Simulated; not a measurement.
The calculation's input:

```
crystal:
  lattice:
    - [2.5221, 0.0, 0.0]
    - [-1.26105, 2.1842026709, 0.0]
    - [0.0, 0.0, 4.1186]
  atoms:
    - { symbol: C, position: [0.6666666667, 0.3333333333, 0.9375] }
    - { symbol: C, position: [0.3333333333, 0.6666666667, 0.4375] }
    - { symbol: C, position: [0.6666666667, 0.3333333333, 0.5625] }
    - { symbol: C, position: [0.3333333333, 0.6666666667, 0.0625] }
hamiltonian:
  xc: r2scan
  pseudopotentials: { kind: paw }
kpoints:
  mp_grid: { grid: [12, 12, 7] }
scf:
  occupations: { method: fermi_dirac, width: 0.05 }
output:
  forces: true
  stress: true
  eigenvalues: true
  write_density: true
  write_potential: true
  elf: true
  volumetric_format: npy
```

Launched as:

```sh
dft run input.yaml --threads 2 --pin off --max-ram 5632MiB --backend cpu --events-out ev --progress --plain --runs-dir out
```

Below, planes, directions and counts refer to the conventional cell (a = 2.52 Å, b = 2.52 Å, c = 4.12 Å, α = 90.00°, β = 90.00°, γ = 120.00°).

Space group P6₃/mmc.

Theory: Kohn-Sham DFT of a periodic cell, r2SCAN, built-in PAW.

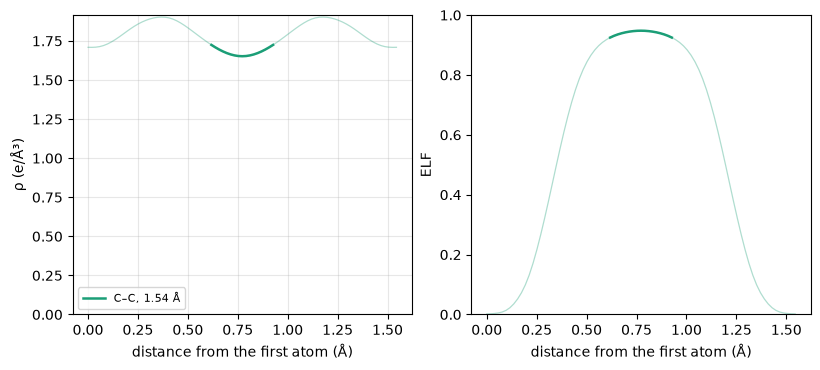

C. Valence pseudo-density and electron localisation function along straight lines between neighbouring atoms. Thin, pale parts lie inside the atomic spheres.

Core electrons are frozen (PAW), and the valence fields are smoothed inside the atomic spheres.

> What kind of bonding do the profiles show?

C–C (1.54 Å): ρ is about 1.7 e/Å³ halfway; the ELF peaks at about 0.95 between the atoms, as expected for a shared electron pair.
